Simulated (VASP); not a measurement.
# SrIr2: pressure against volume scale, fitted and tested on a withheld row

The database entry behind the starting cell differs from later determinations by our own check (an axis about 1.2 % short against later determinations), so it need not match the best structure at ambient conditions.

System: SrIr2, 2 Sr and 4 Ir in the cell, space group Fd-3m. From the study “SrIr2 with rev-vdW-DF2: from relaxation to properties”.

Method: rev-vdW-DF2; plane waves and PAW (Sr_sv, Ir) (VASP 6.6.1). Settings shared by all rows: PAW datasets (Sr_sv, Ir), PAW release PBE 64, 5×5×5 k-mesh, ENCUT 400 eV, ISMEAR 1, SIGMA 0.2 eV. Spin-orbit coupling is left out, and with elements this heavy it would split and shift bands near the Fermi level. The k-sampling is coarse for a metal, so the Fermi level, pressures and the shape of the cell carry errors. Modes at Γ alone can't show that the crystal is stable at other wave vectors. No search among competing phases was made, and a listed structure need not be the one stable at ambient conditions. All values are for a static lattice at zero temperature.

Computed values, one withheld:

```
volume scale  pressure (GPa)
        0.94           11.38
        0.96            7.15
        0.98            3.37
           1            0.00
        1.02           -2.98
        1.04           -5.64
        1.06               ?
```

**Question.** What pressure should the row at volume scale = 1.06 hold? Fit a suitable law to the other rows.

**Law.** The bulk modulus is B = −dP/d ln V, and it changes with volume, so the pressure is fitted as a parabola in u = ln(V/1). In symbols, P = c0 + c1 u + c2 u², with pressure in GPa.

**Fit.** Least squares on 6 rows gives c0 = -0.0018691, c1 = -159.142 and c2 = 399.015.

| volume scale | u | computed | fit | computed − fit |
| --- | --- | --- | --- | --- |
| 0.94 | -0.061875 | 11.38 | 11.373 | 0.007 |
| 0.96 | -0.040822 | 7.15 | 7.160 | -0.010 |
| 0.98 | -0.020203 | 3.37 | 3.376 | -0.006 |
| 1 | 0 | 0.00 | -0.002 | 0.002 |
| 1.02 | 0.019803 | -2.98 | -2.997 | 0.017 |
| 1.04 | 0.039221 | -5.64 | -5.630 | -0.010 |

At V = 1, where u = 0, the slope gives B = −dP/d ln V = 159 GPa. The fit crosses zero pressure at u = -1.2e-5, V = 1.

**Prediction.** At volume scale = 1.06, u = 0.058269, so the law predicts -7.920 GPa. The computed value is -8.00 GPa, 0.080 below the prediction (1.0 % of it). The row lies beyond the fitted rows, so this is an extrapolation. The miss is 8.2 times the rms residual of the fit, 0.010.

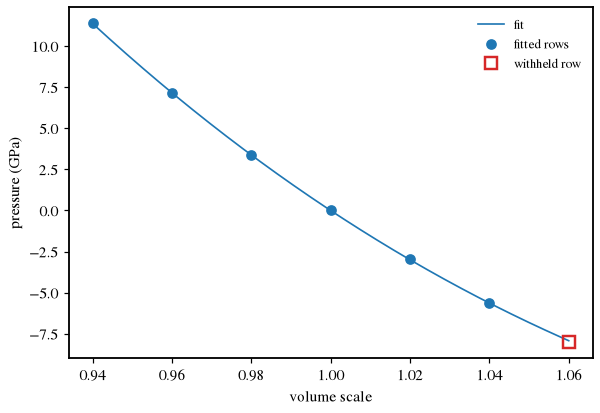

The rows, the fitted law and the withheld row.

Wall times in the study that this comes from, which may hold more runs than are used here (VASP, SCF, rev-vdW-DF2, SrIr2, 6 atoms, k-mesh 5×5×5, cutoff 400 eV): 7 runs, 48 to 68 s each, on 4 MPI ranks of Intel Xeon 6975P-C (Granite Rapids), shared host.

[Lines on the potential files, build, host, timing and source positions are cut from VASP's logs without a mark.]

[Logs are printed without paths, hosts, clocks, repeated set-up lines and the standing remarks that a program may print on its own settings, such as how far it seeks lower states.]

[Hosts, paths, dates, database ids (printed as entryN), source tags and the programs' standing remarks are cut or masked in the printed files.]

[A measured line is paired with the nearest computed mode of its activity, which favours agreement.]

[In band tables of VASP the shares of atoms and orbitals are scaled to a sum of 1 inside the atoms' spheres.]
